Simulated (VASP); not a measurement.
# Lattice vibrations of MnS, part 2 of 4

Aim: the phonon dispersion and thermal properties of MnS. The start is a computed cell from the Materials Project.

VASP 6.6.1, plane waves and PAW; the level of theory is named at each step.

Still holding for the runs below: The cell holds one magnetic atom, so no antiferromagnetic order fits into it. The k-mesh is coarse for a metal.

So far. Step 2 (Relax the host): The run ended after 6 ionic steps, 0.085 eV below its first step, once forces and stress met EDIFFG = -0.02.

## (3) Relax the host again, on a new basis

Level of this step: PBEsol, spin-polarised from a ferromagnetic start (one magnetic atom a cell); plane waves and PAW (Mn, S) (VASP).

The volume changed by more than 5 %, so the plane waves of the start no longer fit; a second relaxation removes that error.

INCAR reads:

```
SYSTEM = MnS
PREC = Accurate
ENCUT = 360
EDIFF = 1E-06
NELM = 120
ISMEAR = 0
SIGMA = 0.05
LREAL = .FALSE.
ALGO = Normal
GGA = PS
NBANDS = 16
ISPIN = 2
MAGMOM = 4 0
LASPH = .TRUE.
LMAXMIX = 4
LORBIT = 11
LWAVE = .FALSE.
LCHARG = .FALSE.
KPAR = 4
IBRION = 2
NSW = 30
ISIF = 3
EDIFFG = -0.02
POTIM = 0.4
```

POSCAR reads:

```
MnS
1.0
    1.7714013755      1.0227190610      2.8819653806
   -1.7714013755      1.0227190610      2.8819653806
    0.0000000000     -2.0454381219      2.8819653806
Mn S
1 1
Direct
    0.0000000000      0.0000000000      0.0000000000
    0.5000000000      0.5000000000      0.5000000000
```

KPOINTS reads:

```
Automatic mesh
0
Gamma
7 7 7
0 0 0
```

The projector-augmented-wave data sets are Mn and S (PBE family, release 64).

Started as:

```
> mpirun -np 4 vasp_std
```

The log of the run:

```text
[banner, memory and clock lines left out]
running    4 mpi-ranks, on    1 nodes
 distrk:  each k-point on    1 cores,    4 groups
 distr:  one band on    1 cores,    1 groups

 POSCAR found type information on POSCAR MnS
 POSCAR found :  2 types and       2 ions
 [... a notice as in an earlier step ...]

 LDA part: xc-table for (Slater+PW92), standard interpolation
 POSCAR, INCAR and KPOINTS ok, starting setup
 FFT: planning ... GRIDC
 FFT: planning ... GRID_SOFT
 FFT: planning ... GRID
 WAVECAR not read
 entering main loop
       N       E                     dE             d eps       ncg     rms          rms(c)
DAV:   1     0.421765846222E+02    0.42177E+02   -0.44333E+03  3016   0.601E+02
DAV:   2    -0.131802564526E+02   -0.55357E+02   -0.47043E+02  3200   0.146E+02
DAV:   3    -0.161311574065E+02   -0.29509E+01   -0.29033E+01  3712   0.383E+01
DAV:   4    -0.161922987402E+02   -0.61141E-01   -0.61094E-01  3312   0.529E+00
DAV:   5    -0.161945870738E+02   -0.22883E-02   -0.22882E-02  4072   0.112E+00    0.128E+01
DAV:   6    -0.153924944053E+02    0.80209E+00   -0.83706E+00  3448   0.508E+01    0.152E+01
DAV:   7    -0.149560264769E+02    0.43647E+00   -0.19220E+00  3376   0.262E+01    0.713E+00
DAV:   8    -0.149719099204E+02   -0.15883E-01   -0.51517E-02  3680   0.165E+00    0.402E+00
DAV:   9    -0.149557502594E+02    0.16160E-01   -0.20081E-02  4360   0.201E+00    0.971E-01
DAV:  10    -0.149617211756E+02   -0.59709E-02   -0.53777E-03  4080   0.659E-01    0.221E-01
DAV:  11    -0.149617563635E+02   -0.35188E-04   -0.42864E-04  4008   0.326E-01    0.113E-01
DAV:  12    -0.149617534174E+02    0.29462E-05   -0.37800E-04  4344   0.151E-01    0.104E-01
DAV:  13    -0.149617324575E+02    0.20960E-04   -0.46625E-05  4200   0.921E-02    0.354E-02
DAV:  14    -0.149617335324E+02   -0.10749E-05   -0.36015E-06  3832   0.249E-02    0.271E-02
DAV:  15    -0.149617345855E+02   -0.10531E-05   -0.31794E-06  3680   0.291E-02    0.703E-03
DAV:  16    -0.149617345076E+02    0.77900E-07   -0.39261E-07  1576   0.769E-03
   1 F= -.14961735E+02 E0= -.14960561E+02  d E =-.149617E+02  mag=     4.3476
 curvature:   0.00 expect dE= 0.000E+00 dE for cont linesearch  0.000E+00
 trial: gam= 0.00000 g(F)=  0.844E-59 g(S)=  0.338E-02 ort = 0.000E+00 (trialstep = 0.100E+01)
 search vector abs. value=  0.338E-02
 bond charge predicted
       N       E                     dE             d eps       ncg     rms          rms(c)
DAV:   1    -0.149752911750E+02   -0.13557E-01   -0.25345E-01  2896   0.746E+00    0.131E+00
DAV:   2    -0.149668145704E+02    0.84766E-02   -0.20921E-02  3344   0.249E+00    0.866E-01
DAV:   3    -0.149655295028E+02    0.12851E-02   -0.37175E-03  4112   0.805E-01    0.338E-01
DAV:   4    -0.149650537861E+02    0.47572E-03   -0.19923E-03  3672   0.302E-01    0.225E-01
DAV:   5    -0.149650921873E+02   -0.38401E-04   -0.14194E-04  4024   0.219E-01    0.136E-01
DAV:   6    -0.149651063490E+02   -0.14162E-04   -0.58253E-05  4352   0.730E-02    0.569E-02
DAV:   7    -0.149651008232E+02    0.55258E-05   -0.73837E-06  3880   0.198E-02    0.132E-02
DAV:   8    -0.149651009357E+02   -0.11250E-06   -0.98793E-07  1944   0.160E-02
   2 F= -.14965101E+02 E0= -.14963702E+02  d E =-.336643E-02  mag=     4.2253
[...]
3 F= -.14967065E+02 E0= -.14966612E+02  d E =-.533087E-02  mag=     4.1137
[...]
4 F= -.14969393E+02 E0= -.14968761E+02  d E =-.765879E-02  mag=     4.1190
[...]
5 F= -.14970026E+02 E0= -.14969532E+02  d E =-.829183E-02  mag=     4.1137
 curvature:  -1.03 expect dE=-0.363E-03 dE for cont linesearch -0.356E-03
 ZBRENT: interpolating
 opt :   2.8266  next Energy=   -14.970175 (dE=-0.844E-02)
 bond charge predicted
       N       E                     dE             d eps       ncg     rms          rms(c)
DAV:   1    -0.149710457324E+02   -0.10197E-02   -0.19721E-02  2888   0.210E+00    0.302E-01
DAV:   2    -0.149702931204E+02    0.75261E-03   -0.19572E-03  3288   0.845E-01    0.281E-01
DAV:   3    -0.149702403494E+02    0.52771E-04   -0.19207E-04  4040   0.190E-01    0.846E-02
DAV:   4    -0.149702092354E+02    0.31114E-04   -0.77542E-05  3824   0.494E-02    0.387E-02
DAV:   5    -0.149702037926E+02    0.54428E-05   -0.70275E-06  3680   0.480E-02    0.279E-02
DAV:   6    -0.149702010857E+02    0.27069E-05   -0.14108E-06  2616   0.968E-03    0.891E-03
DAV:   7    -0.149702007224E+02    0.36328E-06   -0.18323E-07  1600   0.505E-03
   6 F= -.14970201E+02 E0= -.14969691E+02  d E =-.846621E-02  mag=     4.1138
 curvature:  -0.43 expect dE=-0.158E-05 dE for cont linesearch -0.899E-06
 trial: gam= 0.00000 g(F)=  0.745E-60 g(S)=  0.366E-05 ort =-0.840E-04 (trialstep = 0.137E+01)
 search vector abs. value=  0.366E-05
 reached required accuracy - stopping structural energy minimisation
```

Run time: 18 s. Hardware: 4 MPI ranks of Intel Xeon 6975P-C (Granite Rapids), shared host; peak memory 0.61 GiB.

From OUTCAR (step 3):

```text
  LATTYP: Found a trigonal (rhomboedric) cell.
 ALAT       =     3.5340545505
 COS(alpha) =     0.4975215357

The static configuration has the point symmetry D_3d.

 Found     44 irreducible k-points:

   k-points           NKPTS =     44   k-points in BZ     NKDIM =     44   number of bands    NBANDS=     16

   ENCUT  =  360.0 eV  26.46 Ry    5.14 a.u.   5.47  5.47  5.47*2*pi/ulx,y,z

   NELECT =      13.0000    total number of electrons

 E-fermi :   7.1626

 spin component 1
 k-point     1 :       0.0000    0.0000    0.0000
  band No.  band energies     occupation
    ...
      5       3.9076      1.00000
      6       3.9076      1.00000
      7       5.1376      1.00000
      8       5.1376      1.00000
      9       5.1451      1.00000
     10      10.1756      0.00000
     11      16.1380      0.00000
     12      16.1380      0.00000
     13      16.1491      0.00000
     14      17.8969      0.00000
    ...

 k-point     2 :       0.1429    0.0000    0.0000
  band No.  band energies     occupation
    ...
      5       3.9403      1.00000
      6       3.9417      1.00000
      7       4.7736      1.00000
      8       6.0399      1.00000
      9       6.0437      1.00000
     10      11.2511      0.00000
     11      14.7894      0.00000
     12      15.9356      0.00000
     13      15.9455      0.00000
     14      17.9558      0.00000
    ...

 k-point     3 :       0.2857    0.0000    0.0000
  band No.  band energies     occupation
    ...
      3       2.2792      1.00000
      4       2.2830      1.00000
      5       4.2564      1.00000
      6       4.2579      1.00000
      7       4.8009      1.00000
      8       7.2696      0.00124
      9       7.2710      0.00108
     10      11.2204      0.00000
     11      14.2984      0.00000
     12      14.3060      0.00000
    ...

 k-point     4 :       0.4286    0.0000    0.0000
  band No.  band energies     occupation
    ...
      3       1.8135      1.00000
      4       1.8176      1.00000
      5       4.5359      1.00000
      6       4.5375      1.00000
      7       4.9978      1.00000
      8       8.1501      0.00000
      9       8.1509      0.00000
     10      10.1992      0.00000
     11      12.8848      0.00000
     12      12.8930      0.00000
    ...

  Total        0.0032840      0.0032840      0.0129647      0.0000000      0.0000000     -0.0000000
  in kB        0.1747400      0.1747400      0.6898428      0.0000000      0.0000000     -0.0000000
  external PRESSURE =       0.3464409 kB  Pullay stress =       0.0000000 kB

  energy-cutoff  :      360.00
  volume of cell :       30.11
      direct lattice vectors                 reciprocal lattice vectors
     1.746476742  1.008328817  2.849744699     0.286290672  0.165289996  0.116969542
    -1.746476742  1.008328817  2.849744699    -0.286290672  0.165289996  0.116969542
    -0.000000000 -2.016657634  2.849744699     0.000000000 -0.330579993  0.116969542

 POSITION                                       TOTAL-FORCE (eV/Angst)
 -----------------------------------------------------------------------------------
     -0.00000      0.00000      0.00000        -0.000000      0.000000      0.000000
     -0.00000      0.00000      4.27462         0.000000      0.000000     -0.000000
 -----------------------------------------------------------------------------------
    total drift:                               -0.000000     -0.000000     -0.000000

  FREE ENERGIE OF THE ION-ELECTRON SYSTEM (eV)
  ---------------------------------------------------
  free  energy   TOTEN  =       -14.9702007224 eV

  energy  without entropy=      -14.9691813880  energy(sigma->0) =      -14.96969106

 total charge
# of ion       s       p       d       tot
------------------------------------------
    1        0.254   0.276   5.008   5.537
    2        1.323   2.392   0.000   3.715
--------------------------------------------------
tot          1.576   2.668   5.008   9.252

 magnetization (x)
# of ion       s       p       d       tot
------------------------------------------
    1        0.056   0.043   3.681   3.780
    2        0.026   0.030   0.000   0.056
--------------------------------------------------
tot          0.082   0.074   3.681   3.836

[... 3 parts as in an earlier step ...]

[... 11 further parts left out ...]
```

CONTCAR:

```
MnS
   1.00000000000000
     1.7464767422455711    1.0083288172811533    2.8497446985828079
    -1.7464767422455711    1.0083288172811533    2.8497446985828079
    -0.0000000000000000   -2.0166576344648313    2.8497446985832049
  Mn              S
     1     1
Direct
     0.0000000000000000    0.0000000000000000    0.0000000000000000
     0.5000000000000000    0.5000000000000000    0.5000000000000000
```

Relaxation path:

```
step  energy less that of the first step (eV)  largest force (eV/Å)  pressure (GPa)  volume (Å³)
   1                                   0.0000                0.0000           -1.23        31.33
   2                                  -0.0034                0.0000           -1.31        30.89
   3                                  -0.0053                0.0000            2.06        29.62
   4                                  -0.0077                0.0000           -0.92        30.38
   5                                  -0.0083                0.0000            0.42        29.99
   6                                  -0.0085                0.0000            0.03        30.11
```

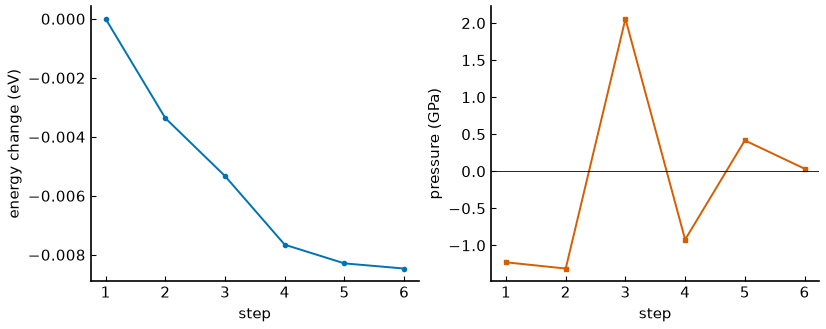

Energy and pressure along the relaxation.

```
     cell as run  before  after  change
           a (Å)   3.534  3.491  -1.2 %
           b (Å)   3.534  3.491  -1.2 %
           c (Å)   3.534  3.491  -1.2 %
           α (°)   60.16  60.03  -0.2 %
           β (°)   60.16  60.03  -0.2 %
           γ (°)   60.16  60.03  -0.2 %
volume (Å³/atom)   15.66  15.06  -3.9 %
```

Final coordinates:

```cif
data_structure
_symmetry_space_group_name_H-M 'P 1'
_symmetry_Int_Tables_number 1
_cell_length_a 3.4911
_cell_length_b 3.4911
_cell_length_c 3.4911
_cell_angle_alpha 60.035
_cell_angle_beta 60.035
_cell_angle_gamma 60.035
_cell_volume 30.11
loop_
_atom_site_label
_atom_site_type_symbol
_atom_site_fract_x
_atom_site_fract_y
_atom_site_fract_z
_atom_site_occupancy
Mn1 Mn 0.00000 0.00000 0.00000 1
S2 S 0.50000 0.50000 0.50000 1
```

Numbers from this step:

| Property | Result |
| --- | --- |
| electronic cycles | 55 |
| free energy (TOTEN) | -14.97 eV |
| energy at zero smearing | -14.97 eV |
| Fermi energy | 7.163 eV |
| pressure | 0.03464 GPa |
| moment of the cell, from the last line of the log | 4.11 μB |

Spin moment in the PAW sphere by atom:

```
atom  spin moment in the PAW sphere (μB)
 Mn1                                3.78
  S2                                0.06
```

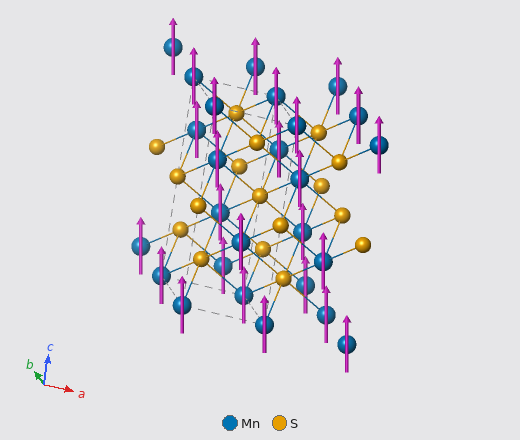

Spin moment in the PAW sphere as arrows, the longest 3.78 μB. Up and down stand for the sign. Arrows give size and sign along the axis of quantisation, drawn up and down the page. Bonds to atoms that aren't drawn are left out. 2×2×1 conventional cells are drawn. Some periodic images of atoms are drawn too.

The run ended after 6 ionic steps, 0.008 eV below its first step, once forces and stress met EDIFFG = -0.02.

(Part 2 of 4 ends here.)

[Lines on the potential files, build, host, timing and source positions are cut from VASP's logs without a mark.]

[Logs are printed without paths, hosts, clocks, repeated set-up lines and the standing remarks that a program may print on its own settings, such as how far it seeks lower states.]

[Hosts, paths, dates, database ids (printed as entryN), source tags and the programs' standing remarks are cut or masked in the printed files.]

[Runs that stopped without an error message from VASP are left out.]
